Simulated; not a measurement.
# Eu₂ZnSb₂: which moments are parallel?

Eu₂ZnSb₂ in the hexagonal space group P6̄m2. Collinear spins, PBEsol+U. Arrows show the moments; their direction in space is only a way to draw them. Other atoms are drawn small. Thin lines mark a cell that repeats in the calculation.

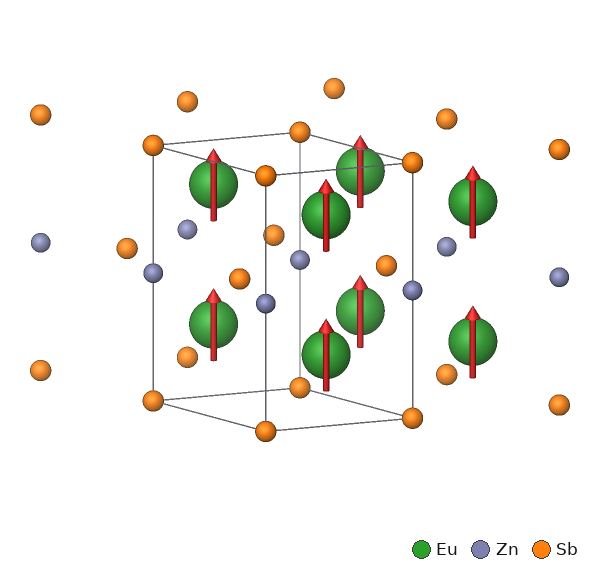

The Eu atoms carry 6.92 μB each, as the program attributes them to the atoms. All Eu moments point the same way: the order is ferromagnetic. Whether this order is the lowest in energy takes runs of other orders to tell.

Measured cost: 79 s on 4 threads of Arm Neoverse V1, shared host (SCF, PBEsol+U, spin-polarised, Eu2ZnSb2, 5 atoms, k-mesh 10×10×6, cutoff 420 eV).
